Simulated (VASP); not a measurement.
# A VASP study of CrSBr (PBEsol + U): structure first, properties next

What structure and properties does PBEsol + U give CrSBr, and how near are they to the measured ones? The steps: magnetic order: ferromagnetic, magnetic order: antiferromagnetic within the cell, magnetic order: antiferromagnetic, q = (0, 0, 1/2), magnetic order: antiferromagnetic, q = (1/2, 1/2, 1/2), magnetic order: antiferromagnetic, q = (1/2, 1/2, 0), the orders side by side, full relaxation (PBEsol + U), second relaxation, single point with fields (PBEsol + U), band structure (PBEsol + U), total and projected DOS (PBEsol + U), zone-centre phonons (PBEsol + U), optical spectrum (PBEsol + U), core levels (PBEsol + U) and bands along the symmetry lines (PBEsol + U + SOC). The start is a computed cell from the Materials Project.

Calculated with VASP 6.6.1; PBEsol, DFT+U (Cr d 3 eV), spin-polarised from a ferromagnetic start; plane waves and PAW (Cr_pv, S, Br), in the first sound run; inputs show where later runs differ.

**Measured values to reproduce.**

“Raman scattering signatures of the strong spin-phonon coupling in the bulk magnetic van der Waals material CrSBr” (2022, arxiv:2211.12939) quotes from earlier work for CrSBr, orthorhombic layered (bulk crystal, 10 K): lattice constant a 3.51069 Å [Literature measurement used as calculation input; a different sample]; lattice constant b 4.74623 Å [Literature measurement used as calculation input; a different sample]; lattice constant c (c, stacking direction) 7.9162 Å [Literature measurement used as calculation input; a different sample].

“Optical markers of magnetic phase transition in CrSBr” (2023, arxiv:2303.17926) reports for CrSBr, orthorhombic layered, paramagnetic, by photoreflectance and optical absorption (bulk crystal grown by chemical vapour transport, 300 K): band gap (E1 direct optical gap from photoreflectance and absorption) 1.2 eV [Room-temperature value in the paramagnetic phase; excitonic contribution not separated …].

“Dynamic Magnetic Crossover at the Origin of the Hidden-Order in van der Waals Antiferromagnet CrSBr” (2022, arxiv:2203.11785) reports for CrSBr, orthorhombic FeOCl-type, by neutron powder diffraction, Rietveld (ground CVT-grown single crystals, 1.8 K): moment of Cr (ordered moment per Cr) 3.09 ± 0.01 μB.

## Step 1: The structure

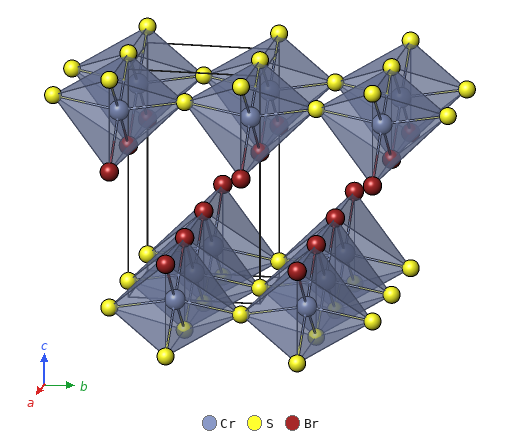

The starting structure, seen slightly off an axis (chromium light blue, sulfur yellow, bromine red). 2×2×1 cells are drawn. Some periodic images of atoms are drawn too.

Structure file:

```cif
data_structure
_symmetry_space_group_name_H-M 'P 1'
_symmetry_Int_Tables_number 1
_cell_length_a 3.5405
_cell_length_b 4.7555
_cell_length_c 8.3940
_cell_angle_alpha 90.000
_cell_angle_beta 90.000
_cell_angle_gamma 90.000
_cell_volume 141.33
loop_
_atom_site_label
_atom_site_type_symbol
_atom_site_fract_x
_atom_site_fract_y
_atom_site_fract_z
_atom_site_occupancy
Cr1 Cr 0.50000 0.00000 0.87874 1
Cr2 Cr 0.00000 0.50000 0.12126 1
S3 S 0.50000 0.50000 0.92950 1
S4 S 0.00000 0.00000 0.07050 1
Br5 Br 0.00000 0.00000 0.66596 1
Br6 Br 0.50000 0.50000 0.33404 1
```

## Step 2: Magnetic order: ferromagnetic

The properties of a magnet depend on its order, so a few collinear patterns are compared first on the cell as listed, beginning with all moments parallel. PBEsol restores the gradient expansion of exchange and is tuned for the cells of solids. A Hubbard U penalises fractional filling of the localised shell, which semilocal functionals favour.

Input file INCAR:

```
SYSTEM = CrSBr
PREC = Accurate
ENCUT = 400
EDIFF = 1E-06
NELM = 100
ISMEAR = 0
SIGMA = 0.05
LREAL = .FALSE.
ALGO = Normal
GGA = PS
NBANDS = 38
ISPIN = 2
MAGMOM = 3 3 0 0 0 0
LDAU = .TRUE.
LDAUTYPE = 2
LDAUL = 2 -1 -1
LDAUU = 3 0 0
LDAUJ = 0 0 0
LDAUPRINT = 1
LASPH = .TRUE.
LMAXMIX = 4
LORBIT = 11
LWAVE = .FALSE.
LCHARG = .FALSE.
KPAR = 8
ISIF = 2
```

Input file POSCAR:

```
CrSBr
1.0
    3.5404561400      0.0000000000      0.0000000000
    0.0000000000      4.7554718500      0.0000000000
    0.0000000000      0.0000000000      8.3940423500
Cr S Br
2 2 2
Direct
    0.5000000000      0.0000000000      0.8787434000
    0.0000000000      0.5000000000      0.1212566000
    0.5000000000      0.5000000000      0.9295014300
    0.0000000000      0.0000000000      0.0704985700
    0.0000000000      0.0000000000      0.6659578600
    0.5000000000      0.5000000000      0.3340421400
```

Input file KPOINTS:

```
Automatic mesh
0
Gamma
6 5 3
0 0 0
```

PAW data sets: Cr_pv, S and Br (PBE family, release 64).

The run is started by

```console
$ mpirun -np 8 vasp_std
```

Output:

```text
[banner, memory and clock lines left out]
running    8 mpi-ranks, on    1 nodes
 distrk:  each k-point on    1 cores,    8 groups
 distr:  one band on    1 cores,    1 groups

 POSCAR found type information on POSCAR CrS Br
 POSCAR found :  3 types and       6 ions
|                                                                             |
|           W    W    AA    RRRRR   N    N  II  N    N   GGGG   !!!           |
|           W    W   A  A   R    R  NN   N  II  NN   N  G    G  !!!           |
|           W    W  A    A  R    R  N N  N  II  N N  N  G       !!!           |
|           W WW W  AAAAAA  RRRRR   N  N N  II  N  N N  G  GGG   !            |
|           WW  WW  A    A  R   R   N   NN  II  N   NN  G    G                |
|           W    W  A    A  R    R  N    N  II  N    N   GGGG   !!!           |
|                                                                             |
|     For optimal performance we recommend to set                             |
|       NCORE = 2 up to number-of-cores-per-socket                            |
|     NCORE specifies how many cores store one orbital (NPAR=cpu/NCORE).      |
|     This setting can greatly improve the performance of VASP for DFT.       |
|     The default, NCORE=1 might be grossly inefficient on modern             |
|     multi-core architectures or massively parallel machines. Do your        |
|     Unfortunately you need to use the default for GW and RPA                |
|     calculations (for HF NCORE is supported but not extensively tested      |
|     yet).                                                                   |
|                                                                             |

|                                                                             |
|               ----> ADVICE to this user running VASP <----                  |
|                                                                             |
|     You enforced a specific xc type in the INCAR file but a different       |
|     [... a line on the potential file left out ...]
|     I HOPE YOU KNOW WHAT YOU ARE DOING!                                     |
|                                                                             |

 LDA part: xc-table for (Slater+PW92), standard interpolation
 POSCAR, INCAR and KPOINTS ok, starting setup
 FFT: planning ... GRIDC
 FFT: planning ... GRID_SOFT
 FFT: planning ... GRID
 WAVECAR not read
 entering main loop
       N       E                     dE             d eps       ncg     rms          rms(c)
DAV:   1     0.408591277989E+03    0.40859E+03   -0.21913E+04  4040   0.101E+03
DAV:   2    -0.115349790561E+01   -0.40974E+03   -0.38978E+03  4106   0.296E+02
DAV:   3    -0.345947456878E+02   -0.33441E+02   -0.33007E+02  4330   0.878E+01
DAV:   4    -0.353309964339E+02   -0.73625E+00   -0.73503E+00  4318   0.136E+01
DAV:   5    -0.353518671813E+02   -0.20871E-01   -0.20869E-01  5288   0.208E+00    0.197E+01
DAV:   6    -0.344843624253E+02    0.86750E+00   -0.34205E+01  4290   0.455E+01    0.188E+01
DAV:   7    -0.334901880690E+02    0.99417E+00   -0.94400E+00  4160   0.306E+01    0.780E+00
DAV:   8    -0.335840496625E+02   -0.93862E-01   -0.80896E-01  4188   0.373E+00    0.394E+00
DAV:   9    -0.335876719376E+02   -0.36223E-02   -0.13300E-01  4626   0.340E+00    0.920E-01
DAV:  10    -0.335911487272E+02   -0.34768E-02   -0.37508E-02  4192   0.125E+00    0.339E-01
DAV:  11    -0.335918488692E+02   -0.70014E-03   -0.16237E-03  4834   0.255E-01    0.168E-01
DAV:  12    -0.335920006052E+02   -0.15174E-03   -0.42593E-04  4672   0.142E-01    0.874E-02
DAV:  13    -0.335920487170E+02   -0.48112E-04   -0.11681E-04  4624   0.686E-02    0.353E-02
DAV:  14    -0.335920639474E+02   -0.15230E-04   -0.29295E-05  4362   0.370E-02    0.185E-02
DAV:  15    -0.335920680658E+02   -0.41184E-05   -0.60661E-06  4408   0.102E-02    0.102E-02
DAV:  16    -0.335920698678E+02   -0.18020E-05   -0.15677E-06  2970   0.678E-03    0.395E-03
DAV:  17    -0.335920706691E+02   -0.80124E-06   -0.74159E-07  2582   0.448E-03
   1 F= -.33592071E+02 E0= -.33592071E+02  d E =-.224870E-24  mag=     6.0000
```

Run time: 17 s. Hardware: 8 MPI ranks of Intel Xeon 6975P-C (Granite Rapids), shared host; peak memory 2.7 GiB.

Lines that name or quote the potential files are left out of all logs, and their timing lines are given in words.

From OUTCAR (step 2):

```text
ion  position               nearest neighbor table
   1  0.500  0.000  0.879-   4 2.39   4 2.39   3 2.42   3 2.42   5 2.51   5 2.51
   2  0.000  0.500  0.121-   3 2.39   3 2.39   4 2.42   4 2.42   6 2.51   6 2.51
   3  0.500  0.500  0.930-   2 2.39   2 2.39   1 2.42   1 2.42
   4  0.000  0.000  0.070-   1 2.39   1 2.39   2 2.42   2 2.42
   5  0.000  0.000  0.666-   1 2.51   1 2.51
   6  0.500  0.500  0.334-   2 2.51   2 2.51

  LATTYP: Found a simple orthorhombic cell.
 ALAT       =     3.5404561400
 B/A-ratio  =     1.3431805570
 C/A-ratio  =     2.3708929070

 Subroutine GETGRP returns: Found  8 space group operations
 (whereof  4 operations were pure point group operations)

The static configuration has the point symmetry C_2v.
 The point group associated with its full space group is D_2h.

 Found     24 irreducible k-points:

   k-points           NKPTS =     24   k-points in BZ     NKDIM =     24   number of bands    NBANDS=     38

   dimension x,y,z NGX =    24 NGY =   32 NGZ =   56
   dimension x,y,z NGXF=    48 NGYF=   64 NGZF=  112

   ENCUT  =  400.0 eV  29.40 Ry    5.42 a.u.   5.77  7.75 13.69*2*pi/ulx,y,z

   NELECT =      50.0000    total number of electrons

 k-points in reciprocal lattice and weights: Automatic mesh
   0.00000000  0.00000000  0.00000000       0.011
   0.16666667  0.00000000  0.00000000       0.022
   0.33333333  0.00000000  0.00000000       0.022
   0.50000000  0.00000000  0.00000000       0.011
   0.00000000  0.20000000  0.00000000       0.022
   0.16666667  0.20000000  0.00000000       0.044
   0.33333333  0.20000000  0.00000000       0.044
   0.50000000  0.20000000  0.00000000       0.022
   0.00000000  0.40000000  0.00000000       0.022
[...]
0.33333333  0.40000000  0.33333333       0.089
   0.50000000  0.40000000  0.33333333       0.044

atom =   1  type =  1  l = 2

 onsite density matrix

spin component  1

  0.9124  0.0000  0.0000  0.0000  0.0000
  0.0000  0.9075  0.0000  0.0000  0.0000
  0.0000  0.0000  0.7772  0.0000 -0.2294
  0.0000  0.0000  0.0000  0.4247  0.0000
  0.0000  0.0000 -0.2294  0.0000  0.5243

spin component  2

  0.0372  0.0000  0.0000  0.0000  0.0000
  0.0000  0.0381  0.0000  0.0000  0.0000
  0.0000  0.0000  0.0715  0.0000  0.0650
  0.0000  0.0000  0.0000  0.2006  0.0000
  0.0000  0.0000  0.0650  0.0000  0.1556

 occupancies and eigenvectors

  o =  0.0361  v =  0.0000  0.0000  0.0000  0.0000  0.0000  0.0000  0.0000 -0.8786  0.0000  0.4776      0.0000  0.0000  0.0000  0.0000  0.0000  0.0000  0.0000  0.0000  0.0000  0.0000
  o =  0.0372  v =  0.0000  0.0000  0.0000  0.0000  0.0000  1.0000  0.0000  0.0000  0.0000  0.0000      0.0000  0.0000  0.0000  0.0000  0.0000  0.0000  0.0000  0.0000  0.0000  0.0000
  o =  0.0381  v =  0.0000  0.0000  0.0000  0.0000  0.0000  0.0000  1.0000  0.0000  0.0000  0.0000      0.0000  0.0000  0.0000  0.0000  0.0000  0.0000  0.0000  0.0000  0.0000  0.0000
  o =  0.1909  v =  0.0000  0.0000  0.0000  0.0000  0.0000  0.0000  0.0000 -0.4776  0.0000 -0.8786      0.0000  0.0000  0.0000  0.0000  0.0000  0.0000  0.0000  0.0000  0.0000  0.0000
  o =  0.2006  v =  0.0000  0.0000  0.0000  0.0000  0.0000  0.0000  0.0000  0.0000 -1.0000  0.0000      0.0000  0.0000  0.0000  0.0000  0.0000  0.0000  0.0000  0.0000  0.0000  0.0000
  o =  0.3888  v =  0.0000  0.0000 -0.5085  0.0000 -0.8611  0.0000  0.0000  0.0000  0.0000  0.0000      0.0000  0.0000  0.0000  0.0000  0.0000  0.0000  0.0000  0.0000  0.0000  0.0000
  o =  0.4247  v =  0.0000  0.0000  0.0000  1.0000  0.0000  0.0000  0.0000  0.0000  0.0000  0.0000      0.0000  0.0000  0.0000  0.0000  0.0000  0.0000  0.0000  0.0000  0.0000  0.0000
  o =  0.9075  v =  0.0000  1.0000  0.0000  0.0000  0.0000  0.0000  0.0000  0.0000  0.0000  0.0000      0.0000  0.0000  0.0000  0.0000  0.0000  0.0000  0.0000  0.0000  0.0000  0.0000
  o =  0.9124  v =  1.0000  0.0000  0.0000  0.0000  0.0000  0.0000  0.0000  0.0000  0.0000  0.0000      0.0000  0.0000  0.0000  0.0000  0.0000  0.0000  0.0000  0.0000  0.0000  0.0000
  o =  0.9127  v =  0.0000  0.0000 -0.8611  0.0000  0.5085  0.0000  0.0000  0.0000  0.0000  0.0000      0.0000  0.0000  0.0000  0.0000  0.0000  0.0000  0.0000  0.0000  0.0000  0.0000

atom =   2  type =  1  l = 2

 onsite density matrix

spin component  1

spin component  2

 occupancies and eigenvectors

 average (electrostatic) potential at core
       1 -73.5052       2 -73.5052       3 -88.4117       4 -88.4117       5 -62.3973
       6 -62.3973

 E-fermi :   2.7944

 spin component 1
 k-point     1 :       0.0000    0.0000    0.0000
  band No.  band energies     occupation
    ...
     24       1.1121      1.00000
     25       1.7592      1.00000
     26       2.0041      1.00000
     27       2.2244      1.00000
     28       2.4480      1.00000
     29       3.3395      0.00000
     30       3.3505      0.00000
     31       4.6630      0.00000
     32       4.8115      0.00000
     33       7.5458      0.00000
    ...

 k-point     2 :       0.1667    0.0000    0.0000
  band No.  band energies     occupation
    ...
     24       1.0036      1.00000
     25       1.7402      1.00000
     26       1.7591      1.00000
     27       1.9257      1.00000
     28       2.4012      1.00000
     29       3.3525      0.00000
     30       3.3843      0.00000
     31       4.2432      0.00000
     32       4.3634      0.00000
     33       8.2394      0.00000
    ...

 k-point     3 :       0.3333    0.0000    0.0000
  band No.  band energies     occupation
    ...
     24       1.0281      1.00000
     25       1.3029      1.00000
     26       1.3776      1.00000
     27       1.6915      1.00000
     28       2.1906      1.00000
     29       3.2601      0.00000
     30       3.3062      0.00000
     31       4.2745      0.00000
     32       4.4899      0.00000
     33       8.0823      0.00000
    ...

 k-point     4 :       0.5000    0.0000    0.0000
  band No.  band energies     occupation
    ...
     24       0.7543      1.00000
     25       1.1133      1.00000
     26       1.1133      1.00000
     27       1.7635      1.00000
     28       1.7635      1.00000
     29       3.2351      0.00000
     30       3.2351      0.00000
     31       4.6155      0.00000
     32       4.6155      0.00000
     33       7.9105      0.00000
    ...

 k-point     5 :       0.0000    0.2000    0.0000
  band No.  band energies     occupation
    ...
     24       1.0360      1.00000
     25       1.6213      1.00000
     26       1.6284      1.00000
     27       1.9331      1.00000
     28       2.1788      1.00000
     29       3.8533      0.00000
     30       4.5900      0.00000
     31       4.7144      0.00000
     32       4.8628      0.00000
     33       8.0649      0.00000
    ...

 k-point     6 :       0.1667    0.2000    0.0000
  band No.  band energies     occupation
    ...
     24       1.1045      1.00000
     25       1.5359      1.00000
     26       1.5469      1.00000
     27       1.9013      1.00000
     28       2.0078      1.00000
     29       3.8335      0.00000
     30       4.3050      0.00000
     31       4.3920      0.00000
     32       4.6843      0.00000
     33       8.2416      0.00000
    ...

  Total       -0.6352110     -0.4062239     -0.3570171      0.0000000      0.0000000      0.0000000
  in kB       -7.2011951     -4.6052381     -4.0473951      0.0000000      0.0000000      0.0000000
  external PRESSURE =      -5.2846095 kB  Pullay stress =       0.0000000 kB

  energy-cutoff  :      400.00
  volume of cell :      141.33
      direct lattice vectors                 reciprocal lattice vectors
     3.540456140  0.000000000  0.000000000     0.282449481  0.000000000  0.000000000
     0.000000000  4.755471850  0.000000000     0.000000000  0.210284075  0.000000000
     0.000000000  0.000000000  8.394042350     0.000000000  0.000000000  0.119132113

 POSITION                                       TOTAL-FORCE (eV/Angst)
 -----------------------------------------------------------------------------------
      1.77023      0.00000      7.37621         0.000000      0.000000     -0.100909
      0.00000      2.37774      1.01783         0.000000      0.000000      0.100909
      1.77023      2.37774      7.80227         0.000000      0.000000     -0.040309
      0.00000      0.00000      0.59177         0.000000      0.000000      0.040309
      0.00000      0.00000      5.59008         0.000000      0.000000      0.054352
      1.77023      2.37774      2.80396         0.000000      0.000000     -0.054352
 -----------------------------------------------------------------------------------
    total drift:                                0.000000      0.000000      0.000000

  FREE ENERGIE OF THE ION-ELECTRON SYSTEM (eV)
  ---------------------------------------------------
  free  energy   TOTEN  =       -33.5920706691 eV

  energy  without entropy=      -33.5920706691  energy(sigma->0) =      -33.59207067

 total charge
# of ion       s       p       d       tot
------------------------------------------
    1        0.279   6.275   4.024  10.578
    2        0.279   6.275   4.024  10.578
    3        1.325   2.405   0.000   3.730
    4        1.325   2.405   0.000   3.730
    5        1.606   3.231   0.020   4.857
    6        1.606   3.231   0.020   4.857
--------------------------------------------------
tot          6.418  23.823   8.087  38.328

 magnetization (x)
# of ion       s       p       d       tot
------------------------------------------
    1        0.037   0.037   3.035   3.108
    2        0.037   0.037   3.035   3.108
    3       -0.012  -0.167   0.000  -0.180
    4       -0.012  -0.167   0.000  -0.180
    5       -0.001  -0.047   0.005  -0.043
    6       -0.001  -0.047   0.005  -0.043
--------------------------------------------------
tot          0.047  -0.356   6.079   5.770

[... 6 further parts left out ...]
```

The gap is read on the k-mesh alone, so it is an upper bound where the band edges lie off the mesh. The PAW data sets were made with PBE, which is usual practice but a small mismatch for other functionals.

A gap read on the k-mesh alone can miss the band edges.

This step gave:

```yaml
scf_cycles: 17
electrons: 50
bands: 38
irreducible_k_points: 24
symmetry_operations: 8
free_energy_toten: -33.59 eV
fermi_energy: 2.794 eV
pressure: -0.5285 GPa
moment_of_the_cell_from_the_last_line_of_the_log: 6 μB
metallic: no
valence_top_at_k: 0, 0, 0
conduction_bottom_at_k: 0.5, 0, 0
least_direct_gap_at_k: 0, 0, 0.3333
gap_on_the_k_mesh: 0.7871 eV
least_direct_gap_on_the_k_mesh: 0.8734 eV
```

Spin moment in the PAW sphere by atom:

| atom | spin moment in the PAW sphere (μB) |
| --- | --- |
| Cr1 | 3.11 |
| Cr2 | 3.11 |
| S3 | -0.18 |
| S4 | -0.18 |
| Br5 | -0.04 |
| Br6 | -0.04 |

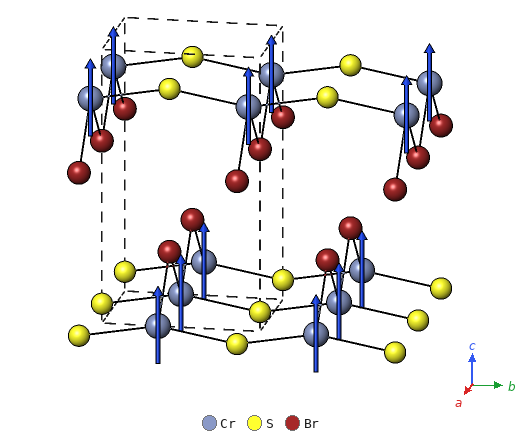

Spin moment in the PAW sphere as arrows, the longest 3.11 μB. Up and down stand for the sign. Arrows give size and sign along the axis of quantisation, drawn up and down the page. 2×2×1 cells are drawn. Some periodic images of atoms are drawn too.

Force by atom:

| atom | x (eV/Å) | y (eV/Å) | z (eV/Å) | size |
| --- | --- | --- | --- | --- |
| Cr1 | 0.000 | 0.000 | -0.101 | 0.101 |
| Cr2 | 0.000 | 0.000 | 0.101 | 0.101 |
| S3 | 0.000 | 0.000 | -0.040 | 0.040 |
| S4 | 0.000 | 0.000 | 0.040 | 0.040 |
| Br5 | 0.000 | 0.000 | 0.054 | 0.054 |
| Br6 | 0.000 | 0.000 | -0.054 | 0.054 |

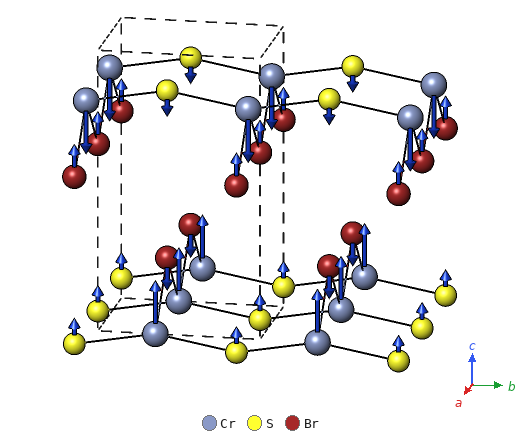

Force as arrows, the longest 0.101 eV/Å. 2×2×1 cells are drawn. Some periodic images of atoms are drawn too.

The run ends ferromagnetic with a largest moment of 3.11 μB, and the mesh shows a gap of 0.79 eV.

(Continued in part 2 of 12.)

[Lines on the potential files, build, host, timing and source positions are cut from VASP's logs without a mark.]

[Logs are printed without paths, hosts, clocks, repeated set-up lines and the standing remarks that a program may print on its own settings, such as how far it seeks lower states.]

[Hosts, paths, dates, database ids (printed as entryN), source tags and the programs' standing remarks are cut or masked in the printed files.]

[A measured line is paired with the nearest computed mode of its activity, which favours agreement.]

[In band tables of VASP the shares of atoms and orbitals are scaled to a sum of 1 inside the atoms' spheres.]
